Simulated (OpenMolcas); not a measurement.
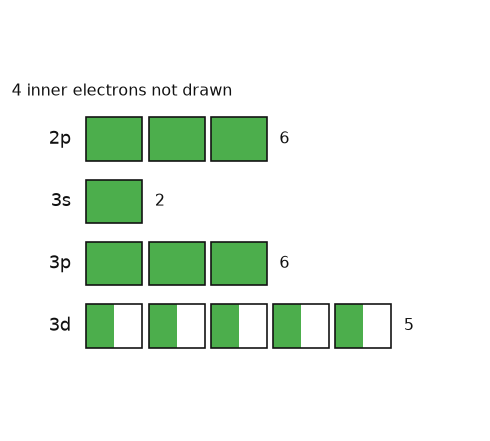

The outer shells of the leading configuration of the lowest level: a box for each of the 2l + 1 orbitals, shaded by the share of the shell that is filled, with the electron count at the right.

# Run report: Co⁴⁺, multiconfigurational calculation

- system: Co⁴⁺, among 4 point charges of −1.25 e at 2.13 Å, square (D4h), whose field is part of the energies.
- method: state-averaged SS-CASPT2, IPEA shift 0.25, imaginary shift 0.1 hartree, closed shells 3s 3p correlated, active space 5 electrons in the shell 3d, basis ANO-RCC-VDZP, DKH2 scalar Hamiltonian, spin-orbit coupling by RASSI with atomic mean-field integrals (OpenMolcas)

## Input
```
&GATEWAY
Coord
1

Co 0.0 0.0 0.0
Basis=ANO-RCC-VDZP
Group=XYZ
NoMove
AngMom=0.0 0.0 0.0
AMFI
XField
2 Angstrom 0
2.130000 0.000000 0.000000 -1.250000
0.000000 2.130000 0.000000 -1.250000
&SEWARD
&RASSCF
FileOrb=start.orb
Symmetry=1
Spin=6
nActEl=5 0 0
Inactive=3 6
Ras2=5 0
CIRoot=1 1 1
SDav=1
CIMx=300
Iter=120 100
PrWF=0.3
OrbListing=Nothing
MaxOrb=0
>>> COPY $Project.JobIph JOB001
&RASSCF
FileOrb=start.orb
Symmetry=1
Spin=4
nActEl=5 0 0
Inactive=3 6
Ras2=5 0
CIRoot=24 24 1
SDav=24
CIMx=300
Iter=120 100
PrWF=0.3
OrbListing=Nothing
MaxOrb=0
>>> COPY $Project.JobIph JOB002
&RASSCF
FileOrb=start.orb
Symmetry=1
Spin=2
nActEl=5 0 0
Inactive=3 6
Ras2=5 0
CIRoot=75 75 1
SDav=75
CIMx=300
Iter=120 100
PrWF=0.3
OrbListing=Nothing
MaxOrb=0
>>> COPY $Project.JobIph JOB003
&RASSI
NrOfJobIphs=3 1 24 75
1
1 2 3 4 5 6 7 8 9 10 11 12 13 14 15 16 17 18 19 20 21 22 23 24
1 2 3 4 5 6 7 8 9 10 11 12 13 14 15 16 17 18 19 20 21 22 23 24 25 26 27
28 29 30 31 32 33 34 35 36 37 38 39 40 41 42 43 44 45 46 47 48 49 50 51
52 53 54 55 56 57 58 59 60 61 62 63 64 65 66 67 68 69 70 71 72 73 74 75
IphNames
JOB001
JOB002
JOB003
EJob
SpinOrbit
DIPRint=1.0
SOCoupling=1000.0
Subsets=2
Property=9
'ANGMOM' 1 'ANGMOM' 2 'ANGMOM' 3 'MLTPL  1' 1 'MLTPL  1' 2 'MLTPL  1' 3
'AMFI' 1 'AMFI' 2 'AMFI' 3
SOProperty=3
'ANGMOM' 1 'ANGMOM' 2 'ANGMOM' 3
>>> COPY JOB001 $Project.JobIph
&CASPT2
Multistate=1 1
Frozen=2 3
IPEA=0.25
Imaginary=0.1
MaxIter=60
WThr=0.0 0.3 0.05
PrWF=0.5
NoMix
>>> COPY JOB002 $Project.JobIph
&CASPT2
Multistate=24 1 2 3 4 5 6 7 8 9 10 11 12 13 14 15 16 17 18 19 20 21 22
23 24
NoMult
Frozen=2 3
IPEA=0.25
Imaginary=0.1
MaxIter=60
WThr=0.0 0.3 0.05
PrWF=0.5
NoMix
>>> COPY JOB003 $Project.JobIph
&CASPT2
Multistate=75 1 2 3 4 5 6 7 8 9 10 11 12 13 14 15 16 17 18 19 20 21 22
23 24 25 26 27 28 29 30 31 32 33 34 35 36 37 38 39 40 41 42 43 44 45 46
47 48 49 50 51 52 53 54 55 56 57 58 59 60 61 62 63 64 65 66 67 68 69 70
71 72 73 74 75
NoMult
Frozen=2 3
IPEA=0.25
Imaginary=0.1
MaxIter=60
WThr=0.0 0.3 0.05
PrWF=0.5
NoMix
```

The file start.orb holds starting orbitals from an earlier step. A driver script formed the levels outside the program, from RASSI's spin-orbit matrix and the CASPT2 energies (for multi-state variants, the effective Hamiltonian), averaged over the components of each term or state. The log and the time are those of the CASPT2 step.

Hardware: 1 thread of AMD EPYC (Zen 5), 450 GiB of memory available, shared host.

Launched with:
```bash
OMP_NUM_THREADS=1 MOLCAS_MEM=1689 MOLCAS_PROJECT=a pymolcas a.inp > a.log  # once for each step of the input, in one work folder
```

## Log (extracts)
```
--- CASPT2 ---
Orbital specifications:
      -----------------------

      Symmetry species                           1   2
                                                ag  au
      Frozen orbitals                            2   3
      Inactive orbitals                          1   3
      Active orbitals                            5   0
      Secondary orbitals                         7  13
      Deleted orbitals                           0   0
      Number of basis functions                 15  19
Type of calculation                        SS-CASPT2
      Fock operator                              state-specific
      IPEA shift                                 0.25
      Real shift                                 0.00
      Imaginary shift                            0.10
      The input orbitals will be transformed to quasi-canonical
Reference energy:       -1393.0036430672
      E2 (Non-variational):      -0.2477202261
      Shift correction:          -0.0000450932
      E2 (Variational):          -0.2477653193
      Total energy:           -1393.2514083865
      Residual norm:              0.0000007145
      Reference weight:           0.96919
      Contributions to the CASPT2 correlation energy
      Active & Virtual Only:         -0.0449475101
      One Inactive Excited:          -0.1308896605
      Two Inactive Excited:          -0.0718830555
::    CASPT2 Root  1     Total energy:  -1393.25140839
--- CASPT2 ---
Orbital specifications:
      -----------------------

      Symmetry species                           1   2
                                                ag  au
      Frozen orbitals                            2   3
      Inactive orbitals                          1   3
      Active orbitals                            5   0
      Secondary orbitals                         7  13
      Deleted orbitals                           0   0
      Number of basis functions                 15  19
Type of calculation                        SS-CASPT2
      Fock operator                              state-specific
      IPEA shift                                 0.25
      Real shift                                 0.00
      Imaginary shift                            0.10
      The input orbitals will be transformed to quasi-canonical
Reference energy:       -1392.8132641696
      E2 (Non-variational):      -0.2578812923
      Shift correction:          -0.0000507357
      E2 (Variational):          -0.2579320280
      Total energy:           -1393.0711961976
      Residual norm:              0.0000002829
      Reference weight:           0.96724
      Contributions to the CASPT2 correlation energy
      Active & Virtual Only:         -0.0475201515
      One Inactive Excited:          -0.1395828694
      Two Inactive Excited:          -0.0707782714
Reference energy:       -1392.8132641696
      E2 (Non-variational):      -0.2578812925
      Shift correction:          -0.0000507357
      E2 (Variational):          -0.2579320283
      Total energy:           -1393.0711961978
      Residual norm:              0.0000002829
      Reference weight:           0.96724
      Contributions to the CASPT2 correlation energy
      Active & Virtual Only:         -0.0475201522
      One Inactive Excited:          -0.1395828692
      Two Inactive Excited:          -0.0707782711
::    CASPT2 Root  1     Total energy:  -1393.07119620
::    CASPT2 Root  2     Total energy:  -1393.07119620
::    CASPT2 Root  3     Total energy:  -1393.07120033
::    CASPT2 Root  4     Total energy:  -1393.07062384
::    CASPT2 Root  5     Total energy:  -1393.07012346
::    CASPT2 Root  6     Total energy:  -1393.07012346
::    CASPT2 Root  7     Total energy:  -1393.06954296
::    CASPT2 Root  8     Total energy:  -1393.06852612
::    CASPT2 Root  9     Total energy:  -1393.06788515
::    CASPT2 Root 10     Total energy:  -1393.05653605
::    CASPT2 Root 11     Total energy:  -1393.05653604
::    CASPT2 Root 12     Total energy:  -1393.04996271
::    CASPT2 Root 13     Total energy:  -1393.03723246
::    CASPT2 Root 14     Total energy:  -1393.03641501
::    CASPT2 Root 15     Total energy:  -1393.03105020
::    CASPT2 Root 16     Total energy:  -1393.02821194
::    CASPT2 Root 17     Total energy:  -1393.02821193
::    CASPT2 Root 18     Total energy:  -1392.95437225
::    CASPT2 Root 19     Total energy:  -1392.95219444
::    CASPT2 Root 20     Total energy:  -1392.95219444
::    CASPT2 Root 21     Total energy:  -1392.94997087
::    CASPT2 Root 22     Total energy:  -1392.94962245
::    CASPT2 Root 23     Total energy:  -1392.94962245
::    CASPT2 Root 24     Total energy:  -1392.94661875
--- CASPT2 ---
Orbital specifications:
      -----------------------

      Symmetry species                           1   2
                                                ag  au
      Frozen orbitals                            2   3
      Inactive orbitals                          1   3
      Active orbitals                            5   0
      Secondary orbitals                         7  13
      Deleted orbitals                           0   0
      Number of basis functions                 15  19
Type of calculation                        SS-CASPT2
      Fock operator                              state-specific
      IPEA shift                                 0.25
      Real shift                                 0.00
      Imaginary shift                            0.10
      The input orbitals will be transformed to quasi-canonical
Reference energy:       -1392.7312196809
      E2 (Non-variational):      -0.2553349003
      Shift correction:          -0.0000489453
      E2 (Variational):          -0.2553838456
      Total energy:           -1392.9866035265
      Residual norm:              0.0000001512
      Reference weight:           0.96789
      Contributions to the CASPT2 correlation energy
      Active & Virtual Only:         -0.0444765569
      One Inactive Excited:          -0.1477847788
      Two Inactive Excited:          -0.0630735646
Reference energy:       -1392.7310907431
      E2 (Non-variational):      -0.2555532464
      Shift correction:          -0.0000490484
      E2 (Variational):          -0.2556022948
      Total energy:           -1392.9866930379
      Residual norm:              0.0000001499
      Reference weight:           0.96784
      Contributions to the CASPT2 correlation energy
      Active & Virtual Only:         -0.0444832786
      One Inactive Excited:          -0.1479460900
      Two Inactive Excited:          -0.0631238779
::    CASPT2 Root  1     Total energy:  -1392.98660353
::    CASPT2 Root  2     Total energy:  -1392.98669304
::    CASPT2 Root  3     Total energy:  -1392.98669304
::    CASPT2 Root  4     Total energy:  -1392.98621026
::    CASPT2 Root  5     Total energy:  -1392.98605440
::    CASPT2 Root  6     Total energy:  -1392.98611566
::    CASPT2 Root  7     Total energy:  -1392.98611566
::    CASPT2 Root  8     Total energy:  -1392.98608329
::    CASPT2 Root  9     Total energy:  -1392.98567213
::    CASPT2 Root 10     Total energy:  -1392.98562574
::    CASPT2 Root 11     Total energy:  -1392.98562574
::    CASPT2 Root 12     Total energy:  -1392.98632423
::    CASPT2 Root 13     Total energy:  -1392.98612013
::    CASPT2 Root 14     Total energy:  -1392.97215762
::    CASPT2 Root 15     Total energy:  -1392.97018618
::    CASPT2 Root 16     Total energy:  -1392.97018618
::    CASPT2 Root 17     Total energy:  -1392.96941626
::    CASPT2 Root 18     Total energy:  -1392.97135434
::    CASPT2 Root 19     Total energy:  -1392.96156481
::    CASPT2 Root 20     Total energy:  -1392.96441389
::    CASPT2 Root 21     Total energy:  -1392.96441389
::    CASPT2 Root 22     Total energy:  -1392.96025036
::    CASPT2 Root 23     Total energy:  -1392.96025036
::    CASPT2 Root 24     Total energy:  -1392.95830778
::    CASPT2 Root 25     Total energy:  -1392.95426707
::    CASPT2 Root 26     Total energy:  -1392.94262367
::    CASPT2 Root 27     Total energy:  -1392.94262367
::    CASPT2 Root 28     Total energy:  -1392.94204091
::    CASPT2 Root 29     Total energy:  -1392.94181124
::    CASPT2 Root 30     Total energy:  -1392.94154772
```

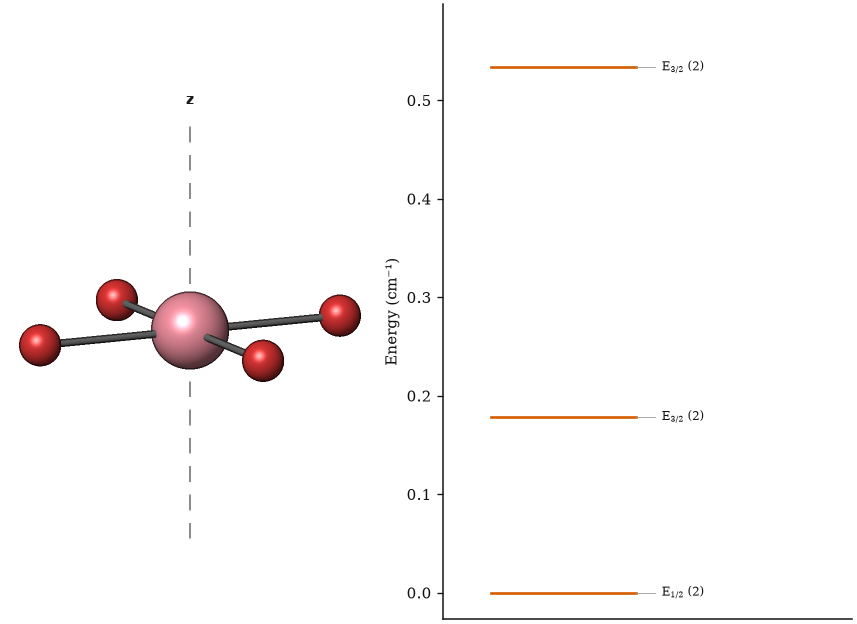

Co⁴⁺ (3d⁵) among 4 point charges of −1.25 e at 2.13 Å, arranged as: square (D4h), with its levels. Labels give the representation in O, Td, D4 or D3 as the site allows (double group for half-integer spin) where it could be assigned and, in brackets, the degeneracy; spin-free states, where drawn, share the zero of the spin-orbit levels. The ground level is E₁/₂, a Kramers doublet, 100 % from states of spin multiplicity 6. Its principal g values are 2.00, 6.01 and 6.01, easy-plane. The next level lies at 0.18 cm⁻¹ (E₃/₂).

## Key numbers

```tsv
quantity	value
outcome	converged
energy of the lowest spin-free term	−1393.25141 hartree
energy of the lowest spin-orbit level	−1393.25167 hartree
CASPT2 correlation energy	−0.2478 hartree
largest spread among components of a term	0.0 cm⁻¹
lowest reference weight	0.960
wall time	4.9 s
```

## Notes

Caveats: point charges lack covalency, field too small at true ligand charges; small active space favours high spin, ground spin may be wrong.
